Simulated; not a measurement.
# Formation energy of Te_O in Al₂O₃

Te on an O site (Te_O) in Al₂O₃ (R3̄c), in a supercell of 80 atoms, by PBEsol. Formation energies are given with chemical potentials of the pure elements. For O that is the O-rich limit. Other conditions shift all charge states alike, by an amount that depends on the compounds of Te too. The solid line is the lowest formation energy, dotted lines continue each charge state, and the slope is the charge.

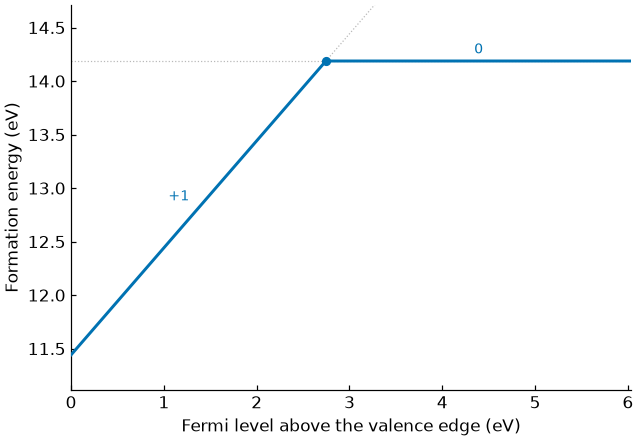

As the Fermi level rises through the gap, the lowest state goes +1 → 0. The transition level is ε(+1/0) = 2.75 eV above the valence edge.

Charge states from +1 to −1 were run. In charge state −1 carriers would sit in a band of the host, so it is left out. Charged states carry corrections for the periodic images and the potential's zero, of up to 0.60 eV. PBEsol gives a gap of 6.04 eV, probably less than the measured one, and it can misplace deep levels by an eV or more. Te is taken from the pure element. If one of its compounds is more stable under these conditions, the defect costs more, by the same amount in every charge state.

Unless a measurement is named, the values are calculated.

Measured cost of this study's runs, whether or not they are used above, all on 4 threads of Arm Neoverse V1, shared host:

| run | level | formula | atoms | charge | k-mesh | cutoff | runs | wall time |
| --- | --- | --- | --- | --- | --- | --- | --- | --- |
| relaxation of atoms | PBEsol, spin-polarised | Al32TeO47 | 80 | -1 | 1×1×1 | 420 eV | 1 | 1.8 min |
| relaxation of atoms | PBEsol | Al32TeO47 | 80 | 0 | 1×1×1 | 420 eV | 1 | 55 s |
| relaxation of atoms | PBEsol, spin-polarised | Al32TeO47 | 80 | +1 | 1×1×1 | 420 eV | 1 | 4.2 min |
| relaxation of atoms and bands | PBEsol | Al2O3 | 10 | 0 | 2×2×2 | 420 eV | 1 | 2.7 s |
| SCF and fields at the nuclei, from a saved state | PBEsol, spin-polarised | Al32TeO47 | 80 | -1 | 2×2×2 | 420 eV | 1 | 2.6 min |
| SCF, from a saved state | PBEsol | Al32TeO47 | 80 | 0 | 2×2×2 | 420 eV | 3 | 58 to 67 s each |
| SCF and fields at the nuclei, from a saved state | PBEsol, spin-polarised | Al32TeO47 | 80 | +1 | 2×2×2 | 420 eV | 1 | 2.7 min |
| SCF and bands | PBEsol | Al2O3 | 10 | 0 | 4×4×4 | 420 eV | 1 | 2.8 s |
| place-levels (post-processing) | PBEsol | Al32TeO47 | 80 | 0 | – | – | 1 | 0.38 s |

Each time is that of one step. Some steps read the files of earlier runs, which need not all be listed here.
